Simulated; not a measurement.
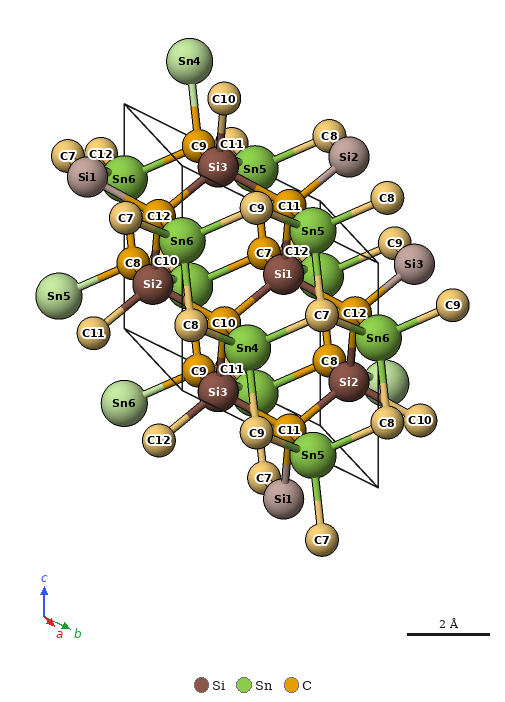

*The structure (ball-and-stick view of the cell of the calculation, seen slightly off an axis; neighbours outside the cell are drawn fainter; atoms are numbered from 1 in the order of the input).*

Run report: SnSiC$_{2}$, single-point calculation

- system: SnSiC$_{2}$ (12 atoms in the cell)
- method: DFT PBE, scalar-relativistic, plane waves, PAW, no spin polarisation

The structure derives from a Materials Project entry. It belongs to a series of runs on one base structure; here: band edges sought over the zone. Figures and captions count atoms from 1; the log counts them from 0 in places.

**Input**
```yaml
crystal:
  lattice:
    - [0.0, 0.0, -5.528283175]
    - [-5.0096181039, -2.8923043608, 0.0]
    - [0.0, 5.7846087216, 0.0]
  atoms:
    - { symbol: Si, position: [0.4944642609, 0.6666666667, 0.6666666667] }
    - { symbol: Si, position: [0.4944642609, 1.0, 0.3333333333] }
    - { symbol: Si, position: [0.4944642609, 0.3333333333, 0.0] }
    - { symbol: Sn, position: [0.00037717, 0.3333333333, 0.3333333333] }
    - { symbol: Sn, position: [0.00037717, 0.6666666667, 0.0] }
    - { symbol: Sn, position: [0.00037717, 0.0, 0.6666666667] }
    - { symbol: C, position: [0.156346246, 0.6666666667, 0.6666666667] }
    - { symbol: C, position: [0.156346246, 1.0, 0.3333333333] }
    - { symbol: C, position: [0.156346246, 0.3333333333, 0.0] }
    - { symbol: C, position: [0.5988123231, 0.3333333333, 0.3333333333] }
    - { symbol: C, position: [0.5988123231, 0.6666666667, 0.0] }
    - { symbol: C, position: [0.5988123231, 0.0, 0.6666666667] }
basis:
  ecutwfc: 420
kpoints:
  mp_grid: { grid: [6, 6, 6] }
  band_path: { path: [VBM, CBM], npoints: 2 }
hamiltonian:
  xc: pbe
scf:
  occupations: { method: gaussian, width: 0.02 }
output:
  forces: true
  stress: true
  eigenvalues: true
checkpoint:
  read: start.run
  write: ck
  compress: false
  write_wavefunctions: false
  write_every: 100000
```

Launched with:
```bash
dft run input.yaml --threads 2 --pin off --max-ram 5120MiB --backend cpu --events-out ev --progress --plain --runs-dir out
```

**Output**
```
Engine: dft, x86_64-unknown-linux-gnu
Pseudopotentials: kind: paw
Pseudopotential: Si, paw, valence charge 4, recommended cutoff 420 eV (normal), Si.paw
Pseudopotential: Sn, paw, valence charge 14, recommended cutoff 420 eV (normal), Sn.paw
Pseudopotential: C, paw, valence charge 4, recommended cutoff 420 eV (normal), C.paw
Functional definition: PBE
  parameter kappa = 0.804
  parameter beta = 0.06672455060314922
  exchange = pbe_x(kappa = kappa, mu = beta*pi^2/3)
  correlation = pbe_c(beta = beta)
Crystal: 12 atoms, lattice volume = 160.202 Å³
Basis set: ecut = 420 eV, 3127 PW (Γ), exchange–correlation on 80×80×80 points (8 copies of the dense FFT grid, shifted against one another)
Bands: 51, of which v1, the nominal top of the filled ones, is band 39 counted from 1 (38 counted from 0)
Symmetry: 18 space group operations
Space group: P3m1 (ITA 156), of the structure as read, at distance tolerance 5.4e-5 Å
k-points: 34 of 216 (time reversal used)
Non-local potential: Si, projectors of the file, l = 0: 2, l = 1: 2, l = 2: 2
Non-local potential: Sn, projectors of the file, l = 0: 2, l = 1: 2, l = 2: 2, l = 3: 2
Non-local potential: C, projectors of the file, l = 0: 2, l = 1: 2, l = 2: 1
PAW form: soft (Blöchl's): semilocal exchange-correlation on the pseudo side does not see the compensation charge
PAW one-centre angular grid: Si, 110 points (default); XC on 64 Gauss nodes
PAW one-centre angular grid: Sn, 590 points (default); XC on 64 Gauss nodes
PAW one-centre angular grid: C, 110 points (default); XC on 64 Gauss nodes
Initial density: read from a saved state, or passed on in memory by an earlier SCF of this step, an earlier step, the calling program or the single point that the run made first
Initial wavefunctions: pseudopotential atomic-orbital guess
Functional: x = pbe(κ = 0.804, μ = 0.2195149727645171), c = pbe(β = 0.06672455060314922)
iter 1 solved again at ethr=8.20e-7 eV; its pass at ethr=3.10e-3 eV (dr2=6.40e-4 eV) is discarded
SCF iter   1: F=—  HF=-21479.999186 eV  |F-HF|=—  |Δ(HF+E_count)|=         —  Δρ=2.07e-6  dr2=5.28e-9  ethr=8.20e-7  ⟨swp⟩=3.4  Hψ=12435  notcnv=0
eigensolver tolerance schedule: the retry pair's looser diagonalisation over-reported the residual by 121051.16 of it (diagonalisation noise at an unbounded share of the residual, at the tolerance the schedule requests for it); recorded, not acted on — ethr = c·dr2/N_el stays at c = 1.0e-1
preconditioner: auto → Resta (q_TF=auto, 2.420 Å⁻¹)  ε∞=3.6  [insulator: Δε(μ)=1.668 eV  Ē_g=16.148 eV  σ=0.020 eV  W_gap=1.00  n_scr=28 (ndim 8)  ℏωp=25.9 eV  f_vac=0.000  D(μ)=0.00/eV (n_scr^D=0)  ε∞_Penn≈3.6]
SCF iter   2: F=—  HF=-21479.999186 eV  |F-HF|=—  |Δ(HF+E_count)|=   6.50e-7  Δρ=1.38e-6  dr2=3.13e-9  ethr=6.77e-12  ⟨swp⟩=9.8  Hψ=8297  notcnv=0
SCF iter   3: F=-21479.999186 eV  HF=-21479.999186 eV  |F-HF|=4.44e-10  |Δ(HF+E_count)|=  5.86e-10  Δρ=7.42e-7  dr2=8.03e-10  ethr=4.01e-12  ⟨swp⟩=1.6  Hψ=4336  notcnv=0
SCF 1 converged in 3 iterations: F = -21479.999186 eV  dr2 = 8.03e-10
  greatest PAW one-centre occupation: 0.992 electrons in one spin orbital (limit 2), on the Sn atom at site 5 (counted from 0), in its partial waves of l = 2
NSCF: frozen V_eff on 34 k-points
NSCF: frozen V_eff on 34 k-points
NSCF: frozen V_eff on 34 k-points
NSCF: frozen V_eff on 34 k-points
NSCF: frozen V_eff on 34 k-points
NSCF: frozen V_eff on 17 k-points
NSCF: frozen V_eff on 3 k-points
NSCF: frozen V_eff on 14 k-points
NSCF: frozen V_eff on 6 k-points
NSCF: frozen V_eff on 11 k-points
NSCF: frozen V_eff on 11 k-points
NSCF: frozen V_eff on 9 k-points
NSCF: frozen V_eff on 3 k-points
NSCF: frozen V_eff on 11 k-points
NSCF: frozen V_eff on 3 k-points
NSCF: frozen V_eff on 11 k-points
NSCF: frozen V_eff on 14 k-points
NSCF: frozen V_eff on 15 k-points
NSCF: frozen V_eff on 15 k-points
NSCF: frozen V_eff on 3 k-points
SCF converged after 3 iterations
Free energy (F): -21479.999186 eV
Harris-Foulkes:  -21479.999186 eV  (|F-HF|=4.44e-10)
Internal energy: -21479.999186 eV  (E = F + TS)
E sigma→0 (E₀):  -21479.999186 eV
Fermi energy:    11.464667 eV
--- Per-component energies (eV) ---
  E_band       = -92.566139
  E_kinetic    = 1224.003215
  E_local      = -3721.943013  (includes V_loc(G=0)·N_el)
  E_nonlocal   = 139.439876
  E_hartree    = 2094.111613
  E_xc         = -1600.376956
  E_vxc        = -786.249546  (∫ρ·V_xc dr)
  E_paw        = -14556.820668  (= ΣΔE_a)
  E_vpaw       = -1136.039641  (= ΣTr[D̂ρ^β])
  E_aug_tail   = 0.000061  (compensation charges beyond the density's cutoff)
  E_ewald      = -5058.413313
  E_smearing   = -0.000000  (= −TS)
  E_closure    = 0.000000  (closes the sum)
  Σ components = -21479.999186   (vs F -21479.999186, Δ=0.00e0)
--- Forces (eV/Å), atoms counted from 1 ---
  atom   1  Si     0.00000000     0.00000000     0.01214482
  atom   2  Si    -0.00000000     0.00000000     0.01214482
  atom   3  Si     0.00000000     0.00000000     0.01214482
  atom   4  Sn     0.00000000    -0.00000000     0.01247819
  atom   5  Sn    -0.00000000    -0.00000000     0.01247819
  atom   6  Sn    -0.00000000    -0.00000000     0.01247819
  atom   7  C      0.00000000     0.00000000    -0.01414435
  atom   8  C      0.00000000     0.00000000    -0.01414435
  atom   9  C      0.00000000     0.00000000    -0.01414435
  atom  10  C     -0.00000000    -0.00000000    -0.01048118
  atom  11  C     -0.00000000    -0.00000000    -0.01048118
  atom  12  C     -0.00000000    -0.00000000    -0.01048118
  max |Σ_I F_I| component: 7.54e-6 eV/Å
--- Stress (GPa, compression-positive) ---
        0.041308       0.000000      -0.000000
        0.000000       0.041308      -0.000000
       -0.000000      -0.000000      -0.056934
  P = ⅓ Tr σ = 0.0086 GPa (0.086 kbar)
--- Band table (eV; the first three rows and the last of 34) ---
  k-point 0: bands = ["-10.6003", "-10.6003", "-10.5624", "-10.5467", "-10.5467", "-10.4731", "-10.4731", "-10.4057", "-10.4057", "-10.3903", "-10.3903", "-10.3799", "-10.3799", "-10.3573", "-10.3573", "-4.2000", "-1.0733", "-0.2872", "-0.2872", "-0.2769", "-0.2769", "2.1560", "3.8275", "3.8275", "4.2880", "4.2880", "4.4024", "4.4024", "6.4378", "6.4378", "6.7517", "6.7517", "7.1037", "7.1037", "8.7724", "8.7724", "9.8622", "10.6310", "10.6310", "12.6199", "12.6199", "12.8067", "13.3595", "16.0069", "16.0069", "16.2987", "16.2987", "16.5550", "16.5550", "16.7668", "17.6319"]
  k-point 1: bands = ["-10.6190", "-10.6098", "-10.5708", "-10.5382", "-10.5272", "-10.4688", "-10.4625", "-10.4365", "-10.4183", "-10.4111", "-10.3860", "-10.3663", "-10.3581", "-10.3480", "-10.3462", "-4.0572", "-1.0794", "-0.9520", "-0.8250", "0.0607", "0.2574", "2.2722", "3.3431", "3.3898", "4.4277", "4.5113", "4.9117", "5.1174", "5.8350", "6.0705", "7.0968", "7.3491", "7.5115", "7.6285", "7.9536", "8.5308", "9.7199", "10.0989", "10.5036", "12.9456", "12.9722", "13.2247", "13.8431", "15.4770", "15.6630", "16.0401", "16.1423", "16.2510", "16.3062", "16.9024", "17.1165"]
  k-point 2: bands = ["-10.6585", "-10.6171", "-10.5900", "-10.5198", "-10.4788", "-10.4741", "-10.4632", "-10.4400", "-10.4310", "-10.4156", "-10.3878", "-10.3783", "-10.3581", "-10.3340", "-10.3158", "-3.6338", "-2.0569", "-1.1875", "-0.6026", "0.0782", "0.3499", "2.5906", "2.9986", "3.0723", "4.3916", "5.0371", "5.2731", "5.5266", "6.2411", "6.4655", "6.5459", "7.2735", "7.7313", "8.1612", "8.3655", "8.6871", "8.7323", "9.6350", "10.0442", "13.4122", "13.7121", "13.8493", "13.9683", "14.5257", "15.2473", "15.4178", "15.5108", "15.7426", "16.0054", "16.5307", "16.9120"]
  k-point 33: bands = ["-10.6483", "-10.6483", "-10.6483", "-10.4583", "-10.4583", "-10.4583", "-10.4416", "-10.4416", "-10.4416", "-10.4007", "-10.4007", "-10.4007", "-10.3354", "-10.3354", "-10.3354", "-1.8136", "-1.8136", "-1.8136", "-1.3540", "-1.3540", "-1.3540", "3.7367", "3.7367", "3.7367", "4.7043", "4.7043", "4.7043", "7.1717", "7.1717", "7.1717", "7.8310", "7.8310", "7.8310", "8.1044", "8.1044", "8.1044", "8.9484", "8.9484", "8.9484", "12.7777", "12.7777", "12.7777", "13.7685", "13.7685", "13.7685", "14.9713", "14.9713", "14.9713", "16.5634", "16.5634", "16.5634"]
```

**Key numbers**

```json
{"quantity": "outcome", "value": "converged"}
{"quantity": "space group (tolerance 0.01 Å)", "value": "P3m1 (156)"}
{"quantity": "electrons treated", "value": "78"}
{"quantity": "free energy", "value": "−21479.9992 eV"}
{"quantity": "Fermi energy", "value": "11.465 eV"}
{"quantity": "gap on the k-point mesh", "value": "1.67 eV"}
{"quantity": "gap on the band path", "value": "1.64 eV"}
{"quantity": "pressure", "value": "0.01 GPa"}
{"quantity": "largest force (length of the vector)", "value": "0.014 eV/Å"}
{"quantity": "hardware", "value": "2 threads of Intel Xeon @ 2.50GHz (Skylake/Cascade Lake), 192 GiB of memory available, shared host"}
{"quantity": "wall time", "value": "83 s (CPU time 2.6 min)"}
{"quantity": "peak memory", "value": "0.58 GiB"}
```
